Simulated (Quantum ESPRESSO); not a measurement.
## ZrN (Fm-3m): phonons by level of theory

Aim: how far do the phonons of ZrN (Fm-3m) hang on the functional and the potentials?

Method: DFT LDA, scalar-relativistic, plane waves, PseudoDojo norm-conserving pseudopotentials, in Quantum ESPRESSO 7.5.

### 1. The starting structure

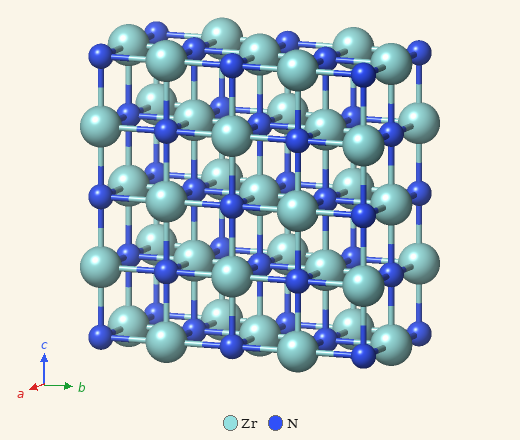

The cell as given, slightly off an axis (zirconium light teal, nitrogen blue). 1×2×2 cells are drawn. This picture shows the conventional cell, with its axes. Some periodic images of atoms are drawn too.

### 2. A first look

Before anything dear is run, a loose run with smearing shows whether this is a metal and how far the cell is from rest.

probe.in reads:

```
 &control
    calculation='scf',
    prefix='x',
    outdir='./tmp',
    pseudo_dir='./pseudo',
    tprnfor=.true.,
    tstress=.true.,
    verbosity='high',
 /
 &system
    ibrav=0,
    nat=2,
    ntyp=2,
    ecutwfc=84.0,
    occupations='smearing',
    smearing='gaussian',
    degauss=0.01,
 /
 &electrons
    conv_thr=1.0d-07,
    mixing_beta=0.7,
    electron_maxstep=100,
 /
ATOMIC_SPECIES
 Zr     91.2240  Zr.upf
 N      14.0070  N.upf
CELL_PARAMETERS angstrom
     0.000000000    2.289000000    2.289000000
     2.289000000    0.000000000    2.289000000
     2.289000000    2.289000000    0.000000000
ATOMIC_POSITIONS crystal
 Zr     0.500000000   0.500000000   0.500000000
 N      0.000000000   0.000000000   0.000000000
K_POINTS automatic
 6 6 6 0 0 0
```

Run with:

```sh
> OMP_NUM_THREADS=1 mpirun -n 4 pw.x -nk 4 -in probe.in > probe.out
```

Output:

```text
[banners, grids, parts of the stress and lines that vanish by symmetry left out]
Program PWSCF v.7.5
     Message from routine setup:
     using ibrav=0 with symmetry is DISCOURAGED, use correct ibrav instead
[...]
kinetic-energy cutoff     =      84.0000  Ry
     charge density cutoff     =     336.0000  Ry
     scf convergence threshold =      1.0E-07
[...]
Exchange-correlation= SLA  PW   NOGX NOGC
                           (   1   4   0   0   0   0   0)
[...]
48 Sym. Ops., with inversion, found
[...]
(     0          1          0      )
                  (     0          0          1      )
[...]
( -0.0000000  1.0000000  0.0000000 )
                  ( -0.0000000  0.0000000  1.0000000 )
[...]
(     1          0         -1      )
                  (     0          0         -1      )
[...]
(  0.0000000 -1.0000000 -0.0000000 )
[...]
(    -1          1          0      )
                  (     0          1         -1      )
[...]
( -1.0000000  0.0000000 -0.0000000 )
                  ( -0.0000000  1.0000000 -0.0000000 )
[...]
number of k points=    16  Gaussian smearing, width (Ry)=  0.0100
[...]
End of self-consistent calculation
[...]
the Fermi energy is    17.7160 ev
!    total energy              =    -122.39161190 Ry
[...]
convergence has been achieved in  10 iterations
[...]
atom    1 type  1   force =     0.00000000    0.00000000   -0.00000000
     atom    2 type  2   force =    -0.00000000   -0.00000000    0.00000000
[...]
Total force =     0.000000     Total SCF correction =     0.000000
[...]
total   stress  (Ry/bohr**3)                   (kbar)     P=      -91.40
[...]
XML data file, charge density, pseudopotentials, collected wavefunctions

   JOB DONE.
```

Elapsed: 10 s, on 4 MPI ranks of Intel Xeon at 2.50GHz (Skylake/Cascade Lake), shared host.

Numbers from this step:

- volume per atom: 11.99 Å³
- pressure: -9.14 GPa
- gap on the k-mesh: 0 eV

No gap opens on this mesh, so smearing is kept; the start stands at -9.1 GPa.

### 3. Relaxation

The relaxation runs at a cutoff a fifth above that of the response, since stress converges more slowly with the basis than frequencies do. Forces and stress are brought to rest with tight thresholds.

relax.in reads:

```
 &control
    calculation='vc-relax',
    prefix='x',
    outdir='./tmp',
    pseudo_dir='./pseudo',
    tprnfor=.true.,
    tstress=.true.,
    forc_conv_thr=2.0d-05,
    etot_conv_thr=1.0d-07,
    nstep=40,
 /
 &system
    ibrav=0,
    nat=2,
    ntyp=2,
    ecutwfc=101,
    occupations='smearing',
    smearing='mv',
    degauss=0.02,
 /
 &electrons
    conv_thr=1.0d-11,
    mixing_beta=0.7,
    electron_maxstep=100,
 /
 &ions
 /
 &cell
    press_conv_thr=0.2,
 /
ATOMIC_SPECIES
 Zr     91.2240  Zr.upf
 N      14.0070  N.upf
CELL_PARAMETERS angstrom
     0.000000000    2.289000000    2.289000000
     2.289000000    0.000000000    2.289000000
     2.289000000    2.289000000    0.000000000
ATOMIC_POSITIONS crystal
 Zr     0.500000000   0.500000000   0.500000000
 N      0.000000000   0.000000000   0.000000000
K_POINTS automatic
 14 14 14 0 0 0
```

Run with:

```sh
> OMP_NUM_THREADS=1 mpirun -n 4 pw.x -nk 4 -in relax.in > relax.out
```

Output:

```text
[banners, grids, parts of the stress and lines that vanish by symmetry left out]
[banner, memory and clock lines left out]
Program PWSCF v.7.5

[...]
kinetic-energy cutoff     =     101.0000  Ry
     charge density cutoff     =     404.0000  Ry
     scf convergence threshold =      1.0E-11
[...]
energy convergence thresh.=      1.0E-07
     force convergence thresh. =      2.0E-05
     press convergence thresh. =      2.0E-01
     Exchange-correlation= SLA  PW   NOGX NOGC
                           (   1   4   0   0   0   0   0)
[...]
48 Sym. Ops., with inversion, found
[...]
number of k points=   104  Marzari-Vanderbilt smearing, width (Ry)=  0.0200
[...]
End of self-consistent calculation
[...]
the Fermi energy is    17.5654 ev
!    total energy              =    -122.38912025 Ry
[...]
convergence has been achieved in  15 iterations
[...]
atom    1 type  1   force =     0.00000000    0.00000000   -0.00000000
     atom    2 type  2   force =    -0.00000000   -0.00000000    0.00000000
     Total force =     0.000000     Total SCF correction =     0.000000
[...]
total   stress  (Ry/bohr**3)                   (kbar)     P=      -89.31
[...]
number of bfgs steps    =   0
[...]
CELL_PARAMETERS (angstrom)
[...]
ATOMIC_POSITIONS (crystal)
Zr               0.5000000000        0.5000000000        0.5000000000
N                0.0000000000        0.0000000000       -0.0000000000
[...]
New effective cutoffs (rho, wfc):  414.97  104.13
[...]
End of self-consistent calculation
[...]
the Fermi energy is    18.4506 ev
!    total energy              =    -122.39059264 Ry
[...]
convergence has been achieved in   9 iterations
[...]
atom    1 type  1   force =     0.00000000   -0.00000000   -0.00000000
     atom    2 type  2   force =     0.00000000    0.00000000    0.00000000
     Total force =     0.000000     Total SCF correction =     0.000000
[...]
total   stress  (Ry/bohr**3)                   (kbar)     P=       34.71
[...]
number of bfgs steps    =   1
[...]
CELL_PARAMETERS (angstrom)
[...]
ATOMIC_POSITIONS (crystal)
Zr               0.5000000000        0.5000000000        0.5000000000
N                0.0000000000        0.0000000000       -0.0000000000
[...]
New effective cutoffs (rho, wfc):  411.49  103.26
[...]
End of self-consistent calculation
[...]
the Fermi energy is    18.2040 ev
!    total energy              =    -122.39080893 Ry
[...]
convergence has been achieved in   9 iterations
[...]
atom    1 type  1   force =     0.00000000    0.00000000    0.00000000
     atom    2 type  2   force =    -0.00000000    0.00000000    0.00000000
     Total force =     0.000000     Total SCF correction =     0.000000
[...]
total   stress  (Ry/bohr**3)                   (kbar)     P=       -1.92
[...]
number of bfgs steps    =   2
[...]
CELL_PARAMETERS (angstrom)
[...]
ATOMIC_POSITIONS (crystal)
[...]
New effective cutoffs (rho, wfc):  411.68  103.31
[...]
End of self-consistent calculation
[...]
the Fermi energy is    18.2170 ev
!    total energy              =    -122.39080962 Ry
[...]
convergence has been achieved in   7 iterations
[...]
atom    1 type  1   force =     0.00000000    0.00000000    0.00000000
     atom    2 type  2   force =     0.00000000    0.00000000    0.00000000
     Total force =     0.000000     Total SCF correction =     0.000000
[...]
total   stress  (Ry/bohr**3)                   (kbar)     P=       -0.04
[...]
number of bfgs steps    =   3
[...]
small trust_radius: resetting bfgs history
[...]
CELL_PARAMETERS (angstrom)
[...]
ATOMIC_POSITIONS (crystal)
[...]
New effective cutoffs (rho, wfc):  411.68  103.31
[...]
End of self-consistent calculation
[...]
the Fermi energy is    18.2173 ev
!    total energy              =    -122.39080962 Ry
[...]
convergence has been achieved in   4 iterations
[...]
atom    1 type  1   force =    -0.00000000    0.00000000    0.00000000
     atom    2 type  2   force =     0.00000000    0.00000000    0.00000000
     Total force =     0.000000     Total SCF correction =     0.000000
[...]
total   stress  (Ry/bohr**3)                   (kbar)     P=        0.02
[...]
bfgs converged in   5 scf cycles and   4 bfgs steps
[...]
End of BFGS Geometry Optimization
     Final enthalpy           =    -122.3908096247 Ry
     File ./tmp/x.bfgs deleted, as requested
[...]
CELL_PARAMETERS (angstrom)
[...]
ATOMIC_POSITIONS (crystal)
Zr               0.5000000000        0.5000000000        0.5000000000
N                0.0000000000       -0.0000000000       -0.0000000000
[...]
Final scf calculation at the relaxed structure.
[...]
kinetic-energy cutoff     =     101.0000  Ry
     charge density cutoff     =     404.0000  Ry
     scf convergence threshold =      1.0E-13
[...]
press convergence thresh. =      2.0E-01
     Exchange-correlation= SLA  PW   NOGX NOGC
                           (   1   4   0   0   0   0   0)
[...]
48 Sym. Ops., with inversion, found
[...]
number of k points=   104  Marzari-Vanderbilt smearing, width (Ry)=  0.0200
[...]
End of self-consistent calculation
[...]
the Fermi energy is    18.2173 ev
!    total energy              =    -122.39080498 Ry
[...]
convergence has been achieved in  17 iterations
[...]
atom    1 type  1   force =    -0.00000000    0.00000000   -0.00000000
     atom    2 type  2   force =     0.00000000    0.00000000   -0.00000000
     Total force =     0.000000     Total SCF correction =     0.000000
[...]
total   stress  (Ry/bohr**3)                   (kbar)     P=        0.01
[...]
XML data file, charge density, pseudopotentials, collected wavefunctions
```

The job ended after 3.7 min (4 MPI ranks; 13 min of CPU time).

Relaxation path:

| step | energy less that of the first step (eV) | largest force (eV/Å) | pressure (GPa) | volume (Å³) |
| --- | --- | --- | --- | --- |
| 1 | 0.0000 | 0.0000 | -8.93 | 23.99 |
| 2 | -0.0200 | 0.0000 | 3.47 | 22.91 |
| 3 | -0.0230 | 0.0000 | -0.19 | 23.20 |
| 4 | -0.0230 | 0.0000 | 0.00 | 23.19 |
| 5 | -0.0230 | 0.0000 | 0.00 | 23.19 |
| 6 | -0.0229 | 0.0000 | 0.00 | 23.19 |

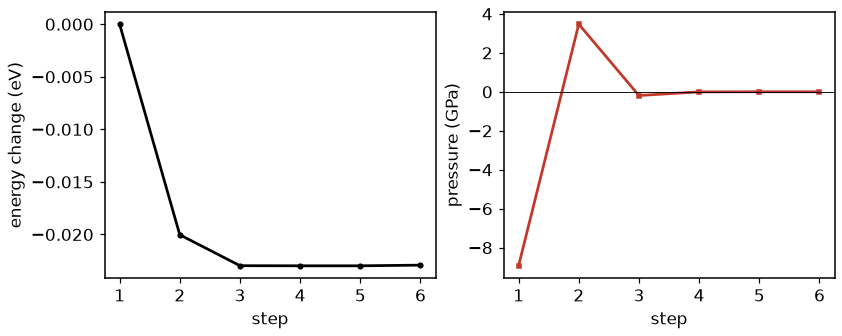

Energy and pressure along the relaxation.

```
conventional cell, symmetrised  before  after  change
                         a (Å)   4.578  4.526  -1.1 %
                         b (Å)   4.578  4.526  -1.1 %
                         c (Å)   4.578  4.526  -1.1 %
              volume (Å³/atom)   11.99  11.59  -3.3 %
```

The relaxed structure:

```xyz
2
Lattice="0.0000 2.2632 2.2632 2.2632 0.0000 2.2632 2.2632 2.2632 0.0000" Properties=species:S:1:pos:R:3 pbc="T T T"
Zr    2.2632    2.2632    2.2632
N     0.0000    0.0000    0.0000
```

The last row of the table of steps is pw.x's closing run on a basis chosen anew for the final cell, so its energy can jump.

Numbers from this step:

* volume per atom: 11.59 Å³
* pressure: 0.001 GPa

The volume changes by -3.3 % from the cell with which this run began.

### 4. Ground state

The response is built on this ground state, so it is converged far tighter than an energy would need. Smearing stays on, as the first look found no gap above 0.3 eV.

scf.in reads:

```
 &control
    calculation='scf',
    prefix='x',
    outdir='./tmp',
    pseudo_dir='./pseudo',
    tprnfor=.true.,
    tstress=.true.,
 /
 &system
    ibrav=0,
    nat=2,
    ntyp=2,
    ecutwfc=84.0,
    occupations='smearing',
    smearing='mv',
    degauss=0.02,
 /
 &electrons
    conv_thr=1.0d-12,
    mixing_beta=0.7,
    electron_maxstep=100,
 /
ATOMIC_SPECIES
 Zr     91.2240  Zr.upf
 N      14.0070  N.upf
CELL_PARAMETERS angstrom
     0.000000000    2.263249783    2.263249783
     2.263249783    0.000000000    2.263249783
     2.263249783    2.263249783    0.000000000
ATOMIC_POSITIONS crystal
 Zr     0.500000000   0.500000000   0.500000000
 N      0.000000000   0.000000000   0.000000000
K_POINTS automatic
 14 14 14 0 0 0
```

Run with:

```sh
> OMP_NUM_THREADS=1 mpirun -n 4 pw.x -nk 4 -in scf.in > scf.out
```

Output:

```text
[banners, grids, parts of the stress and lines that vanish by symmetry left out]
[banner, memory and clock lines left out]
Program PWSCF v.7.5

[...]
kinetic-energy cutoff     =      84.0000  Ry
     charge density cutoff     =     336.0000  Ry
     scf convergence threshold =      1.0E-12
[...]
Exchange-correlation= SLA  PW   NOGX NOGC
                           (   1   4   0   0   0   0   0)
[...]
48 Sym. Ops., with inversion, found
[...]
number of k points=   104  Marzari-Vanderbilt smearing, width (Ry)=  0.0200
[...]
End of self-consistent calculation
[...]
the Fermi energy is    18.2173 ev
!    total energy              =    -122.39077807 Ry
[...]
convergence has been achieved in  16 iterations
[...]
atom    1 type  1   force =    -0.00000000    0.00000000   -0.00000000
     atom    2 type  2   force =     0.00000000   -0.00000000    0.00000000
     Total force =     0.000000     Total SCF correction =     0.000000
[...]
total   stress  (Ry/bohr**3)                   (kbar)     P=        0.00
[...]
XML data file, charge density, pseudopotentials, collected wavefunctions
```

Wall time 40 s (4 MPI ranks); 2.4 min of CPU time.

This step gave:

```
pressure : 0 GPa
```

The cell stands at 0 GPa, close enough for phonons.

### 5. Linear response at Γ

At q = 0 one unit cell holds all displacements; symmetry groups them into irreducible representations that are solved one by one. With smeared occupations no response to a homogeneous field can be asked.

ph.in reads:

```
phonons
 &inputph
    prefix='x',
    outdir='./tmp',
    fildyn='g.dyn',
    tr2_ph=1.0d-18,
    alpha_mix(1)=0.4,
    nmix_ph=8,
 /
0.000000000000 0.000000000000 0.000000000000
```

Run with:

```sh
> OMP_NUM_THREADS=1 mpirun -n 4 ph.x -nk 4 -in ph.in > ph.out
```

Output:

```text
[banners, grids, parts of the stress and lines that vanish by symmetry left out]
[banner, memory and clock lines left out]
Program PHONON v.7.5

     ./tmp/x.save/

     IMPORTANT: XC functional enforced from input :
     Exchange-correlation= PW
                           (   1   4   0   0   0   0   0)
     Any further DFT definition will be discarded
     Please, verify this is what you really want

     G-vector sticks info

     Reading collected, re-writing distributed wavefunctions in ./tmp/

     Number and degeneracy of irreps per q-point
       N         xq(1)         xq(2)         xq(3)   N irreps
       1   0.000000000   0.000000000   0.000000000       2
        3   3

     Calculation of q =    0.0000000   0.0000000   0.0000000

     phonons

     bravais-lattice index     =            0
     lattice parameter (alat)  =       6.0485  a.u.
     unit-cell volume          =     156.4675 (a.u.)^3
     number of atoms/cell      =            2
     number of atomic types    =            2
     kinetic-energy cut-off    =      84.0000  Ry
     charge density cut-off    =     336.0000  Ry
     convergence threshold     =      1.0E-18
     beta                      =       0.4000
     number of iterations used =            8
     Exchange-correlation= PW
                           (   1   4   0   0   0   0   0)

     celldm(1)=    6.04848  celldm(2)=    0.00000  celldm(3)=    0.00000
     celldm(4)=    0.00000  celldm(5)=    0.00000  celldm(6)=    0.00000

     crystal axes: (cart. coord. in units of alat)
               a(1) = (  0.0000  0.7071  0.7071 )
               a(2) = (  0.7071  0.0000  0.7071 )
               a(3) = (  0.7071  0.7071  0.0000 )

     reciprocal axes: (cart. coord. in units 2 pi/alat)
               b(1) = ( -0.7071  0.7071  0.7071 )
               b(2) = (  0.7071 -0.7071  0.7071 )
               b(3) = (  0.7071  0.7071 -0.7071 )

     Atoms inside the unit cell:

     Cartesian axes

     site n.  atom      mass           positions (alat units)
        1  Zr     91.2240   tau(    1) = (    0.70711    0.70711    0.70711  )
        2  N      14.0070   tau(    2) = (    0.00000    0.00000    0.00000  )

     Computing dynamical matrix for
                    q = (   0.0000000   0.0000000   0.0000000 )

     49 Sym.Ops. (with q -> -q+G )

     G cutoff =  311.3668  (  16361 G-vectors)     FFT grid: ( 36, 36, 36)

     number of k points=   104  Marzari-Vanderbilt smearing, width (Ry)=  0.0200

     PseudoPot. # 1 for Zr read from file:
     ./pseudo/Zr.upf
     Pseudo is Norm-conserving + core correction, Zval = 12.0
     Using radial grid of 1584 points,  6 beta functions with:
                l(1) =   0
                l(2) =   0
                l(3) =   1
                l(4) =   1
                l(5) =   2
                l(6) =   2

     PseudoPot. # 2 for N  read from file:
     ./pseudo/N.upf
     Pseudo is Norm-conserving + core correction, Zval =  5.0
     Using radial grid of 1058 points,  4 beta functions with:
                l(1) =   0
                l(2) =   0
                l(3) =   1
                l(4) =   1

     Mode symmetry, O_h (m-3m)  point group:

     Atomic displacements:
     There are    2 irreducible representations

     Representation     1      3 modes -  To be done

     Representation     2      3 modes -  To be done

     Alpha used in Ewald sum =   2.8000

     Representation #   1 modes #   1   2   3

     Self-consistent Calculation
      iter #   1   av.it.:   6.3
      thresh= 1.000E-02 alpha_mix =  0.400 |ddv_scf|^2 =  5.684E-07
      iter #   2   av.it.:  10.9
      thresh= 7.539E-05 alpha_mix =  0.400 |ddv_scf|^2 =  6.739E-08
      iter #   3   av.it.:  11.3
      thresh= 2.596E-05 alpha_mix =  0.400 |ddv_scf|^2 =  6.921E-10
      iter #   4   av.it.:  11.6
      thresh= 2.631E-06 alpha_mix =  0.400 |ddv_scf|^2 =  3.573E-11
      iter #   5   av.it.:  11.7
      thresh= 5.978E-07 alpha_mix =  0.400 |ddv_scf|^2 =  4.860E-13
      iter #   6   av.it.:  11.1
      thresh= 6.972E-08 alpha_mix =  0.400 |ddv_scf|^2 =  8.903E-14
      iter #   7   av.it.:  12.0
      thresh= 2.984E-08 alpha_mix =  0.400 |ddv_scf|^2 =  1.687E-16
      iter #   8   av.it.:  11.9
      thresh= 1.299E-09 alpha_mix =  0.400 |ddv_scf|^2 =  6.832E-18
      iter #   9   av.it.:  11.9
      thresh= 2.614E-10 alpha_mix =  0.400 |ddv_scf|^2 =  7.268E-20

     End of self-consistent calculation

     Convergence has been achieved

     Representation #   2 modes #   4   5   6

     Self-consistent Calculation
      iter #   1   av.it.:   7.3
      thresh= 1.000E-02 alpha_mix =  0.400 |ddv_scf|^2 =  1.591E-06
      iter #   2   av.it.:  11.1
      thresh= 1.261E-04 alpha_mix =  0.400 |ddv_scf|^2 =  1.413E-07
      iter #   3   av.it.:  11.4
      thresh= 3.759E-05 alpha_mix =  0.400 |ddv_scf|^2 =  3.037E-09
      iter #   4   av.it.:  12.2
      thresh= 5.511E-06 alpha_mix =  0.400 |ddv_scf|^2 =  1.124E-11
      iter #   5   av.it.:  11.8
      thresh= 3.353E-07 alpha_mix =  0.400 |ddv_scf|^2 =  1.697E-12
      iter #   6   av.it.:  12.0
      thresh= 1.303E-07 alpha_mix =  0.400 |ddv_scf|^2 =  1.194E-13
      iter #   7   av.it.:  12.2
      thresh= 3.455E-08 alpha_mix =  0.400 |ddv_scf|^2 =  2.207E-16
      iter #   8   av.it.:  12.0
      thresh= 1.486E-09 alpha_mix =  0.400 |ddv_scf|^2 =  2.559E-17
      iter #   9   av.it.:  12.4
      thresh= 5.059E-10 alpha_mix =  0.400 |ddv_scf|^2 =  3.029E-19

     End of self-consistent calculation

     Convergence has been achieved

     Number of q in the star =    1
     List of q in the star:
          1   0.000000000   0.000000000   0.000000000

     Diagonalizing the dynamical matrix

     q = (    0.000000000   0.000000000   0.000000000 )

 **************************************************************************
     freq (    1) =       0.029110 [THz] =       0.971000 [cm-1]
     freq (    2) =       0.029110 [THz] =       0.971000 [cm-1]
     freq (    3) =       0.029110 [THz] =       0.971000 [cm-1]
     freq (    4) =      15.406108 [THz] =     513.892441 [cm-1]
     freq (    5) =      15.406108 [THz] =     513.892441 [cm-1]
     freq (    6) =      15.406108 [THz] =     513.892441 [cm-1]
 **************************************************************************

     Mode symmetry, O_h (m-3m)  point group:

     freq (   1-   3) =          1.0  [cm-1]   --> T_1u G_15  G_4- I
     freq (   4-   6) =        513.9  [cm-1]   --> T_1u G_15  G_4- I
```

The job ended after 5.4 min (4 MPI ranks).

Read from the output:

- largest acoustic frequency at the zone centre before the sum rule: 0.97 cm⁻¹
- highest optical zone-centre mode (no LO-TO term): 513.9 cm⁻¹
- lowest optical zone-centre mode: 513.9 cm⁻¹

The acoustic modes at Γ come out as far as 1.0 cm⁻¹ from zero, where they should vanish, a small numerical error.

(Continued in part 2 of 3.)

[Host names and launcher messages were left out of these logs when they were recorded.]

[Logs are printed without paths, hosts, clocks, repeated set-up lines and the standing remarks that a program may print on its own settings, such as how far it seeks lower states.]

[Hosts, paths, dates, database ids (printed as entryN), source tags and the programs' standing remarks are cut or masked in the printed files.]
